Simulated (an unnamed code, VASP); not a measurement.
# HCl in two plane-wave programs

Aim: how closely do two programs agree when they are given the same cell, functional and k mesh? The cell is taken from a series of runs on this material, whose earlier steps may have relaxed or scaled it; both programs get it as it stands.

Main program and level: unnamed code; plane waves, with VASP 6.6.1 beside it; single point at PBEsol and single point at PBEsol, spin-orbit coupling.

## (1) Starting point

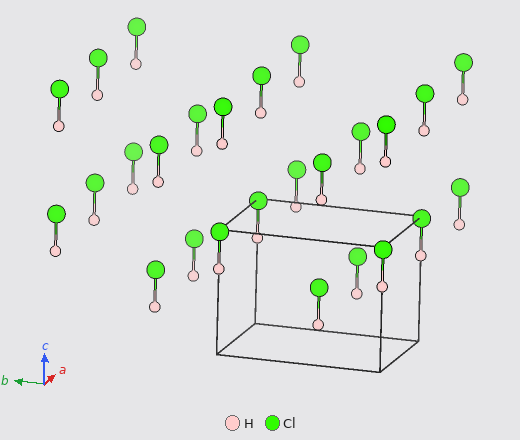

Start, viewed from a free direction; hydrogen pink, chlorine green. 2×2×2 cells are drawn. This picture shows the conventional cell, with its axes. Some periodic images of atoms are drawn too.

## (2) VASP: single point, PBEsol

A single point gives forces, pressure and levels at one fixed geometry, so differences don't come from the geometry; what else differs is listed under the comparison.

Lines of VASP's logs that name or quote its potential files are left out.

Contents of INCAR:

```
SYSTEM = HCl
PREC = Accurate
ENCUT = 520
EDIFF = 1E-06
NELM = 100
ISMEAR = 0
SIGMA = 0.02
LREAL = .FALSE.
ALGO = Normal
GGA = PS
NBANDS = 10
LORBIT = 11
LWAVE = .FALSE.
LCHARG = .FALSE.
KPAR = 2
ISIF = 2
```

Contents of POSCAR:

```
HCl
1.0
   -2.1253690000      2.8741810000      2.1719040000
    2.1253690000     -2.8741810000      2.1719040000
    2.1253690000      2.8741810000     -2.1719040000
H Cl
1 1
Direct
    0.6854374480      0.6854374480      0.0000000000
    0.9825625520      0.9825625520      0.0000000000
```

Contents of KPOINTS:

```
Automatic mesh
0
Gamma
10 10 10
0 0 0
```

Potentials, in the order of the species: H_GW and Cl_GW (PBE family, release 64).

Started as:

```console
mpirun -np 2 vasp_std
```

Numbers of over 12 decimals in the logs are rounded to 6 here.

The program printed:

```text
[banner, memory and clock lines left out]
running    2 mpi-ranks, on    1 nodes
 distrk:  each k-point on    1 cores,    2 groups
 distr:  one band on    1 cores,    1 groups

 POSCAR found type information on POSCAR H Cl
 POSCAR found :  2 types and       2 ions
|                                                                             |
|               ----> ADVICE to this user running VASP <----                  |
|                                                                             |
|     You enforced a specific xc type in the INCAR file but a different       |
|     [... a line on the potential file left out ...]
|     I HOPE YOU KNOW WHAT YOU ARE DOING!                                     |
|                                                                             |

 LDA part: xc-table for (Slater+PW92), standard interpolation
 POSCAR, INCAR and KPOINTS ok, starting setup
 FFT: planning ... GRIDC
 FFT: planning ... GRID_SOFT
 FFT: planning ... GRID
 WAVECAR not read
 entering main loop
       N       E                     dE             d eps       ncg     rms          rms(c)
DAV:   1     0.295867898945E+02    0.29587E+02   -0.31499E+03  3420   0.621E+02
DAV:   2    -0.416040114386E+01   -0.33747E+02   -0.32275E+02  4522   0.108E+02
DAV:   3    -0.628066686879E+01   -0.21203E+01   -0.21173E+01  4244   0.306E+01
DAV:   4    -0.630387287351E+01   -0.23206E-01   -0.23199E-01  4928   0.383E+00
DAV:   5    -0.630416880626E+01   -0.29593E-03   -0.29592E-03  4462   0.392E-01    0.276E+00
DAV:   6    -0.616024643812E+01    0.14392E+00   -0.21086E-01  4062   0.225E+00    0.155E+00
DAV:   7    -0.612849325251E+01    0.31753E-01   -0.11171E-01  5012   0.169E+00    0.451E-01
DAV:   8    -0.612995252902E+01   -0.14593E-02   -0.87792E-03  3872   0.676E-01    0.662E-02
DAV:   9    -0.613033784378E+01   -0.38531E-03   -0.83225E-04  4006   0.186E-01    0.411E-02
DAV:  10    -0.613049840176E+01   -0.16056E-03   -0.24715E-04  3930   0.967E-02    0.107E-02
DAV:  11    -0.613049730109E+01    0.11007E-05   -0.94297E-06  4858   0.216E-02    0.455E-03
DAV:  12    -0.613049897673E+01   -0.16756E-05   -0.30813E-06  3946   0.117E-02    0.115E-03
DAV:  13    -0.613049907438E+01   -0.97647E-07   -0.27314E-07  3972   0.386E-03
   1 F= -.61304991E+01 E0= -.61304991E+01  d E =-.101471E-12
```

OUTCAR, selected parts (step 2):

```text
ion  position               nearest neighbor table
   1  0.685  0.685  0.000-   2 1.29
   2  0.983  0.983  0.000-   1 1.29

  LATTYP: Found a body centered orthorhombic cell.
 ALAT       =     4.2507380000
 B/A-ratio  =     1.0218950215
 C/A-ratio  =     1.3523209382

 Subroutine GETGRP returns: Found  4 space group operations
 (whereof  4 operations were pure point group operations)

The static configuration has the point symmetry C_2v.

 Found    171 irreducible k-points:

   k-points           NKPTS =    171   k-points in BZ     NKDIM =    171   number of bands    NBANDS=     10

   dimension x,y,z NGX =    32 NGY =   32 NGZ =   32
   dimension x,y,z NGXF=    64 NGYF=   64 NGZF=   64

   ENCUT  =  520.0 eV  38.22 Ry    6.18 a.u.   7.78  7.78  7.78*2*pi/ulx,y,z

   NELECT =       8.0000    total number of electrons

 k-points in reciprocal lattice and weights: Automatic mesh
   0.00000000  0.00000000  0.00000000       0.001
   0.10000000  0.00000000 -0.00000000       0.004
   0.20000000  0.00000000 -0.00000000       0.004
   0.30000000  0.00000000 -0.00000000       0.004
   0.40000000  0.00000000 -0.00000000       0.004
   0.50000000  0.00000000  0.00000000       0.002
   0.00000000  0.10000000 -0.00000000       0.004
   0.10000000  0.10000000 -0.00000000       0.008
   0.20000000  0.10000000 -0.00000000       0.008
[...]
-0.40000000 -0.40000000  0.40000000       0.002
   0.50000000  0.50000000  0.50000000       0.001

 average (electrostatic) potential at core
       1 -38.1473       2 -87.9395

 E-fermi :  -3.9058

 k-point     1 :       0.0000    0.0000    0.0000
  band No.  band energies     occupation
      1     -17.6785      2.00000
      2      -7.7138      2.00000
      3      -4.0017      2.00000
      4      -3.9920      2.00000
      5       1.0718      0.00000
      6       4.6986      0.00000
      7       7.6979      0.00000
      8       8.5984      0.00000
      9       9.3291      0.00000
    ...

 k-point     2 :       0.1000    0.0000   -0.0000
  band No.  band energies     occupation
      1     -17.6642      2.00000
      2      -7.7865      2.00000
      3      -4.0526      2.00000
      4      -4.0060      2.00000
      5       1.3179      0.00000
      6       4.7334      0.00000
      7       7.5333      0.00000
      8       8.6220      0.00000
      9       9.2125      0.00000
    ...

 k-point     3 :       0.2000    0.0000   -0.0000
  band No.  band energies     occupation
      1     -17.6262      2.00000
      2      -7.9723      2.00000
      3      -4.1710      2.00000
      4      -4.0423      2.00000
      5       1.9937      0.00000
      6       4.7742      0.00000
      7       7.2902      0.00000
      8       8.2922      0.00000
      9       9.4223      0.00000
    ...

  Total       -0.0860235     -0.1782606      0.1508786      0.0000000      0.0000000      0.0000000
  in kB       -2.5970396     -5.3816686      4.5550089      0.0000000      0.0000000      0.0000000
  external PRESSURE =      -1.1412331 kB  Pullay stress =       0.0000000 kB

  energy-cutoff  :      520.00
  volume of cell :       53.07
      direct lattice vectors                 reciprocal lattice vectors
    -2.125369000  2.874181000  2.171904000     0.000000000  0.173962600  0.230212753
     2.125369000 -2.874181000  2.171904000     0.235253267  0.000000000  0.230212753
     2.125369000  2.874181000 -2.171904000     0.235253267  0.173962600  0.000000000

 POSITION                                       TOTAL-FORCE (eV/Angst)
 -----------------------------------------------------------------------------------
      0.00000      0.00000      2.97741        -0.000000     -0.000000     -0.104715
      0.00000      0.00000      4.26806         0.000000      0.000000      0.104715
 -----------------------------------------------------------------------------------
    total drift:                                0.000000      0.000000      0.000103

  FREE ENERGIE OF THE ION-ELECTRON SYSTEM (eV)
  ---------------------------------------------------
  free  energy   TOTEN  =        -6.1304990744 eV

  energy  without entropy=       -6.1304990744  energy(sigma->0) =       -6.13049907

 total charge
# of ion       s       p       d       tot
------------------------------------------
    1        0.533   0.053   0.000   0.586
    2        1.576   3.500   0.040   5.117
--------------------------------------------------
tot          2.110   3.553   0.040   5.703

[... 3 further parts left out ...]
```

The run ends at a pressure of -0.11 GPa, with forces up to 0.10 eV/Å.

## (3) the unnamed code: single point, PBEsol

The unnamed code runs on its default PAW (the set named soft_2) files.

The same cell, functional, mesh and smearing now go to the unnamed code, which takes its cutoff from its data sets.

Contents of input.yaml:

```yaml
crystal:
  lattice:
    - [-2.125369, 2.874181, 2.171904]
    - [2.125369, -2.874181, 2.171904]
    - [2.125369, 2.874181, -2.171904]
  atoms:
    - { symbol: H, position: [0.685437448, 0.685437448, 0.0] }
    - { symbol: Cl, position: [0.982562552, 0.982562552, 0.0] }
hamiltonian:
  xc: pbesol
  pseudopotentials: { kind: paw }
kpoints:
  mp_grid: { grid: [10, 10, 10] }
scf:
  occupations: { method: gaussian, width: 0.02 }
  n_extra_bands: 4
output:
  forces: true
  stress: true
  eigenvalues: true
```

Started as:

```console
dft run input.yaml --threads 2 --pin off --max-ram 4608MiB --backend cpu --events-out ev --progress --plain --runs-dir out
```

The program printed:

```text
scf.n_extra_bands = 4 over 4 filled bands (N_el = 8.0): the run solves 8 bands
Engine: dft, aarch64-unknown-linux-gnu
Pseudopotentials: kind: paw
Pseudopotential: H, paw, valence charge 1, recommended cutoff 420 eV (normal), H.paw
Pseudopotential: Cl, paw, valence charge 7, recommended cutoff 420 eV (normal), Cl.paw
Functional definition: PBEsol
  exchange = pbesol_x
  correlation = pbesol_c
Crystal: 2 atoms, lattice volume = 53.070 Å³
Basis set: ecut = 420 eV, 1013 PW (Γ), exchange–correlation on 60×60×60 points (8 copies of the dense FFT grid, shifted against one another)
Bands: 8, of which v1, the nominal top of the filled ones, is band 4 counted from 1 (3 counted from 0)
Symmetry: 4 space group operations
Space group: Imm2 (ITA 44), of the structure as read, at distance tolerance 3.8e-5 Å
k-points: 171 of 1000 (time reversal used)
Non-local potential: H, projectors of the file, l = 0: 2, l = 1: 1
Non-local potential: Cl, projectors of the file, l = 0: 2, l = 1: 2, l = 2: 2
PAW form: soft (Blöchl's): semilocal exchange-correlation on the pseudo side does not see the compensation charge
PAW frozen core: Cl, regenerated for the run's functional, and the local potential with it (the file was generated under x = pbe(κ = 0.804, μ = 0.219515), c = pbe(β = 0.066725))
PAW one-centre angular grid: H, 110 points (default); XC on 64 Gauss nodes
PAW one-centre angular grid: Cl, 110 points (default); XC on 64 Gauss nodes
Initial density: superposition of atomic densities (neutral atoms: chi_scale 0, normalization atom), corrected by the library's trained network
Initial wavefunctions: pseudopotential atomic-orbital guess
Functional: x = pbesol(κ = 0.804, μ = 0.123457), c = pbesol(β = 0.046)
SCF iter   1: F=—  HF=-1077.305688 eV  |F-HF|=—  |Δ(HF+E_count)|=         —  Δρ=2.53e-3  dr2=2.24e-3  ethr=1.77e-3  ⟨swp⟩=6.9  Hψ=12394  notcnv=0
preconditioner: auto → none  [insulator: Δε(μ)=5.056 eV  Ē_g=14.287 eV  σ=0.020 eV  W_gap=1.00  n_scr=8 (ndim 8)  ℏωp=14.4 eV  f_vac=0.154  D(μ)=0.00/eV (n_scr^D=0)  ε∞_Penn≈2.0]
SCF iter   2: F=—  HF=-1077.306129 eV  |F-HF|=—  |Δ(HF+E_count)|=   4.41e-4  Δρ=1.01e-3  dr2=2.98e-4  ethr=2.80e-5  ⟨swp⟩=2.4  Hψ=3624  notcnv=0
SCF iter   3: F=—  HF=-1077.306419 eV  |F-HF|=—  |Δ(HF+E_count)|=   2.89e-4  Δρ=3.37e-4  dr2=3.79e-5  ethr=3.73e-6  ⟨swp⟩=2.6  Hψ=2611  notcnv=0
SCF iter   4: F=—  HF=-1077.306444 eV  |F-HF|=—  |Δ(HF+E_count)|=   2.59e-5  Δρ=7.55e-5  dr2=1.50e-6  ethr=4.74e-7  ⟨swp⟩=2.8  Hψ=1859  notcnv=0
iter 5 did not close the SCF: its close was put off for the readings that it lacked (scf_convergence_deferred on its scf_iter line)
SCF iter   5: F=-1077.306448 eV  HF=-1077.306448 eV  |F-HF|=4.78e-8  |Δ(HF+E_count)|=   3.71e-6  Δρ=1.23e-5  dr2=8.19e-8  ethr=1.88e-8  ⟨swp⟩=2.4  Hψ=2009  notcnv=0
SCF iter   6: F=-1077.306448 eV  HF=-1077.306448 eV  |F-HF|=6.10e-10  |Δ(HF+E_count)|=   7.37e-8  Δρ=3.60e-6  dr2=7.00e-9  ethr=1.02e-9  ⟨swp⟩=2.9  Hψ=5034  notcnv=0
SCF 1 converged in 6 iterations: F = -1077.306448 eV  dr2 = 7.00e-9
  greatest PAW one-centre occupation: 0.905 electrons in one spin orbital (limit 2), on the Cl atom at site 1 (counted from 0), in its partial waves of l = 0
SCF converged after 6 iterations
Free energy (F): -1077.306448 eV
Harris-Foulkes:  -1077.306448 eV  (|F-HF|=6.10e-10)
Internal energy: -1077.306448 eV  (E = F + TS)
E sigma→0 (E₀):  -1077.306448 eV
Fermi energy:    -0.715923 eV
--- Per-component energies (eV) ---
  E_band       = -63.110972
  E_kinetic    = 172.497604
  E_local      = -373.235558  (includes V_loc(G=0)·N_el)
  E_nonlocal   = 30.659390
  E_hartree    = 117.869132
  E_xc         = -113.331102
  E_vxc        = -130.814667  (∫ρ·V_xc dr)
  E_paw        = -642.331477  (= ΣΔE_a)
  E_vpaw       = 2.044737  (= ΣTr[D̂ρ^β])
  E_aug_tail   = -0.001031  (compensation charges beyond the density's cutoff)
  E_ewald      = -269.511839
  E_core_change = 0.078432  (= ΣΔE_core)
  E_smearing   = -0.000000  (= −TS)
  E_closure    = -0.000000  (closes the sum)
  Σ components = -1077.306448   (vs F -1077.306448, Δ=0.00e0)
--- Forces (eV/Å), atoms counted from 1 ---
  atom   1  H     -0.00000000     0.00000000    -0.07512254
  atom   2  Cl    -0.00000000     0.00000000     0.07509756
  max |Σ_I F_I| component: 2.50e-5 eV/Å
--- Stress (GPa, compression-positive) ---
       -0.081938       0.000000       0.000000
        0.000000      -0.359911       0.000000
        0.000000       0.000000       0.496808
  P = ⅓ Tr σ = 0.0183 GPa (0.183 kbar)
--- Band table (eV; the first three rows and the last of 171) ---
  k-point 0: bands = ["-16.9371", "-6.9707", "-3.2593", "-3.2497", "1.8178", "5.4466", "8.4469", "9.3450"]
  k-point 1: bands = ["-16.9257", "-6.9801", "-3.3771", "-3.2642", "1.9537", "5.4789", "8.5156", "9.1124"]
  k-point 2: bands = ["-16.8958", "-7.0046", "-3.6724", "-3.2868", "2.2382", "5.6402", "8.5212", "8.7082"]
  k-point 170: bands = ["-16.7583", "-7.2294", "-4.2164", "-3.6445", "2.2670", "6.0369", "8.5942", "11.2088"]
```

Elapsed: 5.6 s, on 2 threads of Arm Neoverse N1, shared host; peak memory 0.37 GiB.

The column dr2 measures how far the density is from self-consistency, as an energy; F and HF (Harris–Foulkes) agree once it is small.

The run ends at a pressure of 0.02 GPa, with forces up to 0.075 eV/Å.

## (4) Differences

Known differences besides the PAW data sets themselves: the cutoff is 420 eV in the unnamed code and 520 eV in VASP; the unnamed code makes its cores anew for this functional, VASP keeps those of its PBE data sets; VASP leaves aspherical gradient terms in its spheres out (LASPH is not set), the unnamed code keeps them. Total energies have different zeros and are not compared.

Both answers:

```
              quantity  unnamed  VASP  difference
        pressure (GPa)    0.02  -0.11       +0.13
gap on the k mesh (eV)   5.067  5.064      +0.004
```

Forces (eV/Å; atoms numbered as in POSCAR):

```
atom       unnamed x, y, z          VASP x, y, z
  H1  0.000, 0.000, -0.075  0.000, 0.000, -0.105
 Cl2   0.000, 0.000, 0.075   0.000, 0.000, 0.105
```

The forces differ by 17 meV/Å r.m.s., which is 28.3 % of the r.m.s. force of 0.06 eV/Å (both taken over all components). The unnamed code's pressure holds a Pulay correction of 0.04 GPa; VASP's holds none.

## (5) What moves the difference

The difference is large enough to ask for its cause, so further runs change the set-up of one program at a time, as the table lists.

```
                                                         run  r.m.s. force difference (meV/Å)
                                                    as above                               17
VASP with the data sets H_h and Cl_h and a cutoff of 1120 eV                               25
```

(Part 1 of 2 ends here.)

[Lines on the potential files, build, host, timing and source positions are cut from VASP's logs without a mark.]

[Logs are printed without paths, hosts, clocks, repeated set-up lines and the standing remarks that a program may print on its own settings, such as how far it seeks lower states.]

[Hosts, paths, dates, database ids (printed as entryN), source tags and the programs' standing remarks are cut or masked in the printed files.]
